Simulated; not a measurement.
# O_i (6-fold void) in Li3VO4 (Pmn2_1), charge −2, part 2 of 2

One charge state (−2) of a self-interstitial in Li3VO4 (Pmn2_1), run in a cell of 64 host atoms with 1 O put in.

Plane-wave PAW DFT, PBEsol; relaxation and single points of a defect supercell at fixed charge in a uniform background.

So far: The structure; Geometry, PBEsol.

## 2. Geometry, PBEsol (continued)

Level of this step: plane-wave PAW DFT, PBEsol; relaxation of all atoms of a defect supercell at fixed charge in a uniform background.

Step by step (22 of 23):

| step | energy less that of the first step (eV) | largest force component (eV/Å) |
| --- | --- | --- |
| 1 | 0.0000 | 3.7916 |
| 2 | -2.4473 | 2.6165 |
| 3 | -3.4929 | 0.8336 |
| 4 | -3.7883 | 1.0912 |
| 5 | -4.0523 | 0.4607 |
| 6 | -4.1830 | 0.6800 |
| 7 | -4.1048 | 1.0165 |
| 8 | -4.2485 | 0.1102 |
| 9 | -4.2510 | 0.0988 |
| 10 | -4.2409 | 0.4517 |
| 11 | -4.2541 | 0.0394 |
| 13 | -4.2556 | 0.0243 |
| 14 | -4.2550 | 0.0703 |
| 15 | -4.2562 | 0.0153 |
| 16 | -4.2581 | 0.0407 |
| 17 | -4.2592 | 0.0943 |
| 18 | -4.2611 | 0.0775 |
| 19 | -4.2617 | 0.1748 |
| 20 | -4.2632 | 0.0290 |
| 21 | -4.2632 | 0.0415 |
| 22 | -4.2622 | 0.1287 |
| 23 | -4.2634 | 0.0070 |

Relaxation steps 7, 10, 14, 22 were tried and not accepted.

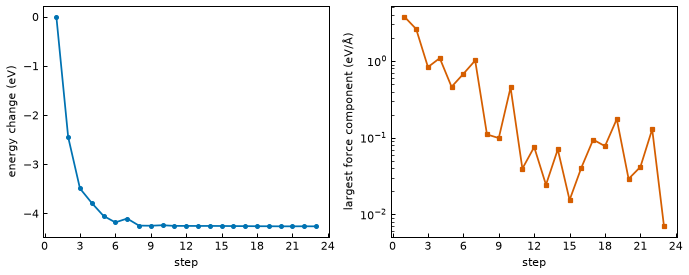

Energy and largest force along the relaxation.

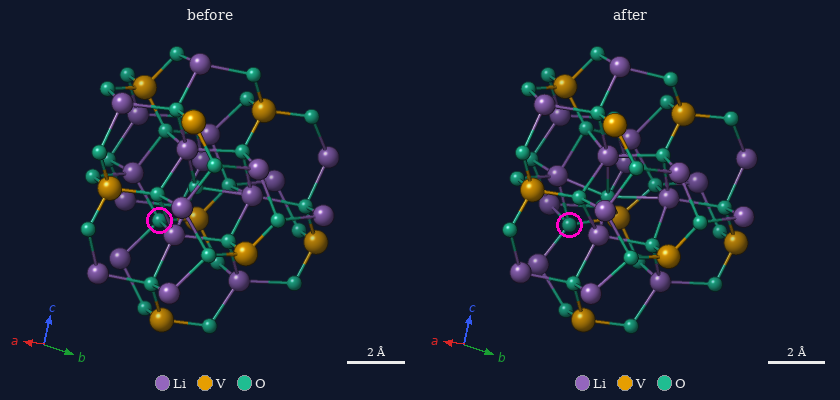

Before and after: the atoms that start within 5 Å of the centre. O42, which moves most, is ringed if it is among them.

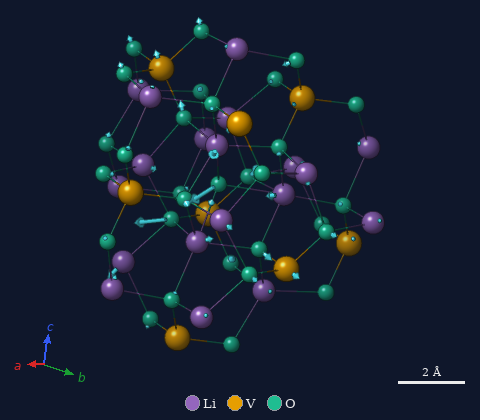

Displacements in the relaxation from the typed sites near the centre, exaggerated, the mean shift taken out; the longest in the cell stands for 0.65 Å.

The atoms that moved most (Å, from the sites as typed, ahead of the random displacement, the mean shift of all atoms taken out):

| atom | dx | dy | dz | length |
| --- | --- | --- | --- | --- |
| O42 | -0.309 | -0.128 | -0.560 | 0.653 |
| O65 | -0.318 | -0.279 | -0.389 | 0.574 |
| O33 | 0.275 | -0.103 | -0.206 | 0.359 |
| Li12 | -0.019 | -0.009 | 0.276 | 0.276 |
| Li23 | -0.044 | -0.196 | -0.134 | 0.242 |
| Li18 | -0.183 | -0.122 | -0.063 | 0.229 |
| Li5 | -0.110 | -0.023 | -0.150 | 0.187 |
| O37 | 0.033 | -0.089 | 0.161 | 0.187 |

The largest force component ends at 0.0070 eV/Å, within the tolerance of 0.02 eV/Å. The energy fell by 4.26 eV, counted from the randomly displaced start.

Neighbours of O65 at the end:

| atom | distance (Å) |
| --- | --- |
| V25 | 1.878 |
| Li9 | 1.898 |
| Li14 | 1.999 |
| O42 | 2.051 |
| Li5 | 2.213 |
| Li23 | 2.234 |
| O33 | 2.335 |
| Li1 | 2.442 |

## 3. Levels and charges at this geometry

Defect states can disperse in a cell of this size, so the energy is taken again at a 2×2×2 shifted mesh, on the relaxed structure. This run also reports how far each state near the gap is spread, and the spin density at the nuclei.

The sampling is now a 2×2×2 shifted mesh.

Input file qm2_M2.point/input.yaml:

```yaml
crystal:
  checkpoint: "../qm2_M2.relax_smeared.run"
  host: checkpoint
total_charge: -2
basis:
  ecutwfc: 420
  xc_grid: 2
hamiltonian:
  xc: pbesol
kpoints:
  mp_grid: { grid: [2, 2, 2], shift: [0.5, 0.5, 0.5] }
magnetization:
  spin_polarized: true
  initial_magnetization: 2
  spin_locking: { lock_magnetization: hard }
scf:
  occupations: { method: fermi_dirac, width: 0.01 }
  max_iter: 60
output:
  forces: true
  eigenvalues: true
  charged_corrections:
    epsilon: [3.25, 3.13, 3.33]
    static_epsilon: [6.65, 6.29, 7.7]
    defect_position: [0.414178, 0.165194, 0.248984]
  eigenstates: { localisation: true }
  populations: true
  efg: {}
  band_densities: [{ bands: [v1, v1] }, { bands: [c1, c1] }]
  write_density: true
  write_potential: true
  volumetric_format: npy
checkpoint:
  read: "../qm2_M2.relax_smeared.run"
  write: "../qm2_M2.point.run"
  compress: false
  write_wavefunctions: false
  write_every: 100000
```

On the command line:

```console
$ dft run input.yaml --threads 4 --pin off --max-ram 7536MiB --backend cpu --events-out ev --progress --plain --runs-dir out
```

Numbers of over 12 decimals in the logs are rounded to 6 here.

The program printed:

```text
[...]
crystal.checkpoint: the structure is that of <dir>, a `relax` run, at its step 23: its result, under pbesol at a charge of -2 e; 65 atoms read, 0 with a starting moment; crystal.structure_sha256 for this input is
[...]
Crystal: 65 atoms, lattice volume = 670.475 Å³
Basis set: ecut = 420 eV, 13091 PW (Γ), exchange–correlation on 144×144×144 points (8 copies of the dense FFT grid, shifted against one another)
Bands: 254, of which v1, the nominal top of the filled ones, is band 188 counted from 1 (187 counted from 0)
Symmetry: 1 space group operations
[...]
k-points: 4 of 8 (time reversal used)
[...]
Stability of the state it starts from, as read at its close in the collinear treatment: not read negative (Ritz values of 1 − χ₀K, real part plus size of imaginary part, from 0.83 to 1.0, by its mixing steps under no symmetry); [...]
Starting moments: Σ|m| = 2 μB on 65 of 65 sites; this step starts from the density that it was given
[...]
iter 1 solved again at ethr=1.55e-5 eV; its pass at ethr=3.10e-3 eV (dr2=5.84e-2 eV) is discarded
[...]
SCF iter  27: F=-46517.104630 eV  HF=-46517.104630 eV  |F-HF|=1.31e-8  |Δ(HF+E_count)|=   1.17e-8  Δρ=9.73e-7 (↑9.73e-7 ↓3.53e-7)  dr2=1.65e-8  dr2_m=1.29e-9  M=2.000 μB ∫|m|=2.153 μB  ethr=2.66e-11  ⟨swp⟩=4.0  Hψ=8047  notcnv=0
SCF 1 converged in 27 iterations: F = -46517.104630 eV  dr2 = 1.65e-8
[...]
SCF converged after 27 iterations
[...]
Magnetization: 2.0000 μB (189.0000 up, 187.0000 down)
Absolute magnetization: 2.1568 μB (∫|ρ↑−ρ↓|, with the PAW one-centre terms)
[...]
Per-site moments (μB) at R_I (Å): [(0.000210975, 0.800495), (0.000329506, 0.798183), (0.000244945, 0.789659), [... 62 left out ...]
Free energy (F): -46517.104630 eV
[...]
Internal energy: -46517.089758 eV  (E = F + TS)
E sigma→0 (E₀):  -46517.097194 eV
Entropy (-TS):   -0.014872 eV (-0.229 meV/atom)
Fermi energy:    6.551541 (↑ 7.272212, ↓ 5.002112) eV
[...]
--- Forces (eV/Å), atoms counted from 1 ---
  atom   1  Li     0.00122249     0.00737317     0.00116986
  atom   2  Li     0.00247765    -0.00454511     0.00485602
  [... 2 atoms left out ...]
  atom   5  Li     0.00176921     0.00150807    -0.00236333
  [... 3 atoms left out ...]
  atom   9  Li    -0.00512298     0.00602057     0.00143815
  [... 4 atoms left out ...]
  atom  14  Li    -0.00281244     0.00926468     0.00127467
  [... 8 atoms left out ...]
  atom  23  Li    -0.00310737     0.00467598     0.00465743
  [... 1 atom left out ...]
  atom  25  V      0.00017301     0.00868021    -0.06064205
  [... 7 atoms left out ...]
  atom  33  O     -0.00542917    -0.01073281     0.00781638
  [... 13 atoms left out ...]
  atom  47  O      0.00170037     0.01050282     0.01234123
  [... 9 atoms left out ...]
  atom  57  O     -0.00039920    -0.02000622     0.02476479
  [... 7 atoms left out ...]
  atom  65  O     -0.00133893    -0.02925071     0.00444051
  max |Σ_I F_I| component: 5.56e-6 eV/Å
--- PAW observables at the nuclei: V_zz in 10²¹ V/m², potentials from the cell's mean, atoms counted from 1 ---
  atom   1  Li V_zz =    -0.135315   η = 0.3097   by run symmetry: allowed
            electrostatic potential = -167.880292 V   contact ρ = 93.066396 e/Å³   contact ρ_s (e/Å³): all electrons +0.000970, valence +0.000970
  [... 6 lines on atoms farther from the defect left out ...]
  atom   5  Li V_zz =    +0.051822   η = 0.6970   by run symmetry: allowed
[...]
atom   9  Li V_zz =    -0.188861   η = 0.9085   by run symmetry: allowed
[...]
atom  14  Li V_zz =    +0.104309   η = 0.4212   by run symmetry: allowed
[...]
atom  23  Li V_zz =    -0.042739   η = 0.4083   by run symmetry: allowed
[...]
atom  25  V  V_zz =    +4.712941   η = 0.7848   by run symmetry: allowed
[...]
atom  33  O  V_zz =    -3.485025   η = 0.4696   by run symmetry: allowed
[...]
atom  47  O  V_zz =    +1.440396   η = 0.5164   by run symmetry: allowed
[...]
atom  57  O  V_zz =    +0.812649   η = 0.4434   by run symmetry: allowed
[...]
atom  65  O  V_zz =    +9.452418   η = 0.6257   by run symmetry: allowed
[...]
F Makov-Payne    = n/a  (the rows are of the electrons' constant alone; dft place-levels tells what screens the charge)
[...]
--- Band table (eV; the first three rows and the last of 8) ---
[...]
[... further k-points left out ...]
--- Löwdin populations: 65 sites ---
  site symbol       q [e]    m [muB]
     0     Li      2.2719     0.0006
     1     Li      2.2684     0.0008
  [... 2 atoms left out ...]
     4     Li      2.2729     0.0015
  [... 3 atoms left out ...]
     8     Li      2.2652    -0.0025
  [... 4 atoms left out ...]
    13     Li      2.2720    -0.0030
  [... 8 atoms left out ...]
    22     Li      2.2706     0.0008
  [... 1 atom left out ...]
    24      V     11.7027     0.1663
  [... 7 atoms left out ...]
    32      O      6.8849     0.0274
  [... 13 atoms left out ...]
    46      O      6.8324     0.0059
  [... 9 atoms left out ...]
    56      O      6.7718     0.0010
  [... 7 atoms left out ...]
    64      O      6.7382     0.5193
  spilling = 0.006371 (of n_electrons = 376.000000)
--- Band densities, each state counted as filled ---
  window                                       electrons  max residual (eV)  cut levels
  bands: [v1, v1]                    1.000000 + 1.000000             1.7e-6           0
  bands: [c1, c1]                    1.000000 + 1.000000             4.1e-6           0
```

It took 2.5 min on 4 threads of Arm Neoverse V2, shared host; peak memory 3.7 GiB.

The column dr2 measures how far the density is from self-consistency, as an energy; F and HF (Harris–Foulkes) agree once it is small.

Under PBEsol at a 2×2×2 shifted mesh the largest force component on this structure is 0.07 eV/Å.

States next to the filling edge at the first k-point, on the run's own zero (eigenstates.tsv). The participation number counts the atoms that a state is spread over, of 65; bands count from 0.

| spin | band | energy (eV) | occupation | participation | largest share on | share |
| --- | --- | --- | --- | --- | --- | --- |
| down | 181 | 3.124 | 1.00 | 22.9 | O43 | 0.11 |
| down | 182 | 3.192 | 1.00 | 13.2 | O40 | 0.19 |
| down | 183 | 3.367 | 1.00 | 8.0 | O33 | 0.25 |
| down | 184 | 3.551 | 1.00 | 7.5 | O40 | 0.24 |
| down | 185 | 3.982 | 1.00 | 6.1 | O33 | 0.27 |
| down | 186 | 4.173 | 1.00 | 5.2 | O65 | 0.32 |
| down | 187 | 5.836 | 0.00 | 3.2 | O65 | 0.43 |
| down | 188 | 7.406 | 0.00 | 8.7 | V31 | 0.20 |
| down | 189 | 7.419 | 0.00 | 9.8 | V28 | 0.21 |
| down | 190 | 7.445 | 0.00 | 6.9 | V31 | 0.33 |
| down | 191 | 7.467 | 0.00 | 10.6 | V32 | 0.18 |
| up | 183 | 3.193 | 1.00 | 16.5 | O40 | 0.16 |
| up | 184 | 3.416 | 1.00 | 6.6 | O33 | 0.30 |
| up | 185 | 3.726 | 1.00 | 7.2 | O33 | 0.22 |
| up | 186 | 3.907 | 1.00 | 5.9 | O65 | 0.28 |
| up | 187 | 4.574 | 1.00 | 3.8 | O65 | 0.37 |
| up | 188 | 7.268 | 0.60 | 9.7 | V25 | 0.22 |
| up | 189 | 7.300 | 0.06 | 13.1 | V29 | 0.15 |
| up | 190 | 7.315 | 0.01 | 10.6 | V26 | 0.22 |
| up | 191 | 7.328 | 0.00 | 12.4 | V32 | 0.18 |
| up | 192 | 7.349 | 0.00 | 8.8 | V30 | 0.22 |
| up | 193 | 7.365 | 0.00 | 6.5 | V32 | 0.30 |

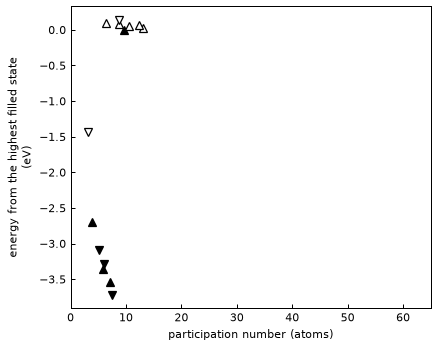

States next to the filling edge at the first k-point: energy against spread. Filled marks are occupied, open marks empty; triangles up and down are the spins.

Valence electrons by atom (Löwdin), nearest atoms first, with the excess over far atoms of the same element, which can also hold differences between inequivalent host sites (the log counts sites from 0):

| atom | distance from the centre (Å) | electrons | excess |
| --- | --- | --- | --- |
| O65 | 0.58 | 6.738 | -0.104 |
| Li23 | 1.78 | 2.271 | 0.002 |
| Li5 | 1.89 | 2.273 | 0.004 |
| Li9 | 1.98 | 2.265 | -0.003 |
| Li14 | 2.32 | 2.272 | 0.004 |
| V25 | 2.32 | 11.703 | -0.007 |
| Li1 | 2.33 | 2.272 | 0.003 |
| O47 | 2.37 | 6.832 | -0.010 |

The largest moments in the atoms' spheres: O65 0.43, O42 0.36, V29 0.15, V25 0.13, V26 0.11, V30 0.09 μB.

Isotropic hyperfine couplings from the contact spin densities (Fermi contact term with core polarisation, no dipolar part), the largest:

| atom | isotope | distance from the centre (Å) | contact spin density (e/Å³) | A (MHz) |
| --- | --- | --- | --- | --- |
| V25 | 51V | 2.32 | -0.332 | -29.0 |
| O42 | 17O | 2.63 | 0.497 | -22.3 |
| O65 | 17O | 0.58 | 0.370 | -16.6 |
| V29 | 51V | 4.85 | -0.160 | -13.9 |
| V26 | 51V | 4.88 | -0.121 | -10.6 |
| V30 | 51V | 4.86 | -0.0952 | -8.3 |
| V32 | 51V | 3.67 | -0.0706 | -6.2 |
| O56 | 17O | 4.74 | 0.106 | -4.8 |
| V31 | 51V | 3.71 | -0.0510 | -4.4 |
| V27 | 51V | 4.13 | -0.0492 | -4.3 |

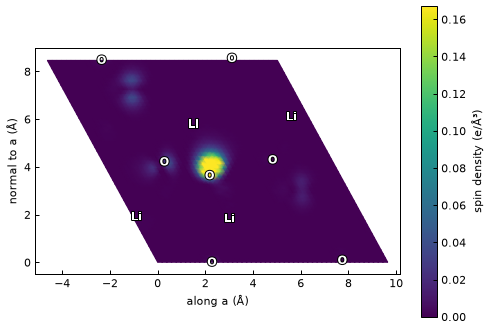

Spin density in the ab plane at fractional z = 0.249, through the centre, with atoms of Li and O within 0.45 Å of it.

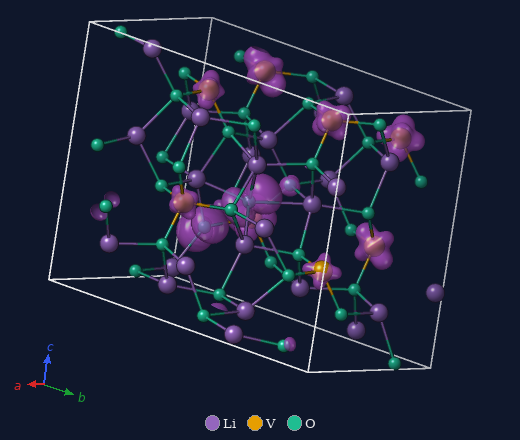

Surface of spin density = 0.03 e/Å³, which holds about 70 % of the integral of its size. Bonds to atoms that aren't drawn are left out.

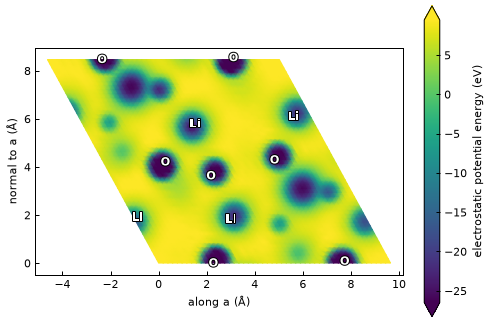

Electrostatic potential energy in the ab plane at fractional z = 0.249, through the centre, with atoms of Li and O within 0.45 Å of it. With pseudopotentials it is smooth inside the atoms' cores, unlike the true potential.

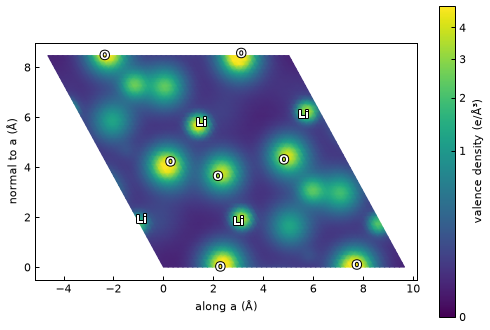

Valence density in the ab plane at fractional z = 0.249, through the centre, with atoms of Li and O within 0.45 Å of it. It is the smooth field of the valence electrons, not physical close to the nuclei. The colour scale is stretched toward low values.

From the caveats of place-levels on the PBEsol run of this state at a 2×2×2 shifted mesh, each cut to its opening words:

- charge −2 (2 μB): it parts from the run at its places by a charge that spreads by about 2.2 Å along one vector (1.4 Å or more is wide), by its potential at epsilon [3.25, 3.13, [...]
- charge −2 (2 μB): its alignment with the host at atomic sites is doubtful: the mean over the far sites moves by -0.0953 eV from their farther parts to their nearer, more than [...]
- charge −2 (2 μB): the far atoms show a dipole or second moment of the defect's charge, for which the correction takes or leaves out 0.098 eV: further moments aren't read, and [...]
- charge −2 (2 μB): its displacements don't fall off away from the defect: farther atoms stand 0.071 Å off the host's places
- charge −2 (2 μB): its moments are held at its close (magnetization.spin_locking), by a field of 0.719 eV a Bohr magneton, and its energy and levels are of the state that this [...]

## 4. What came out

| Property | Result |
| --- | --- |
| charge | −2 |
| total moment | 2.00 μB, locked in the input |
| energy over the lowest state of this charge, uncorrected | 1.93 eV |
| energy gained in the first finished relaxation of this state as set up | 4.26 eV, from the start as set up |
| largest displacement from the places given at the start | 0.65 Å |
| neighbours of O65 | V 1.88, Li 1.90, Li 2.00, O 2.05, Li 2.21, Li 2.23 Å |
| correction by place-levels, image charge and alignment (PBEsol) | 0.61 eV |
| states at the filling edge | filled in part |
| largest moment in an atom's sphere | 0.43 μB on O65 |

What this shows: At charge −2 the cell relaxes by 4.26 eV from its start (a figure that depends in part on that start) in its first finished relaxation; after the last one (PBEsol) atoms stand up to 0.65 Å from the places given at the start. place-levels (PBEsol) holds charge −2 at 0 μB (lowest) and 2 μB (1.80 eV over the lowest), and puts (−1/−2) at 2.85 eV (no change of the lowest state) above the valence top, with a gap of 4.05 eV. Another run of this charge, with another spin or start, lies 1.93 eV lower under PBEsol at a 2×2×2 shifted mesh, so this is not the ground state. The energy fell by 4.263 eV from the randomly displaced start; against the sites as typed, O42 ends farthest off, by 0.65 Å, once the mean shift is taken out. Under PBEsol at a 2×2×2 shifted mesh, some levels at the filling edge are filled in part, under a smearing of 0.01 eV. Fixed occupations did not converge here, and a width of 0.01 eV did. What this leaves open: PBEsol makes the gap too small and tends to spread out bound carriers.

[Logs are printed without paths, hosts, clocks, repeated set-up lines and the standing remarks that a program may print on its own settings, such as how far it seeks lower states.]

[Hosts, paths, dates, database ids (printed as entryN), source tags and the programs' standing remarks are cut or masked in the printed files.]

[A defect's name tells the site on which it was built; relaxed atoms can leave that site.]

[For some hosts the program warned that the k-mesh of the response run may be too coarse for force constants and the static dielectric constant; such warnings are not shown here.]
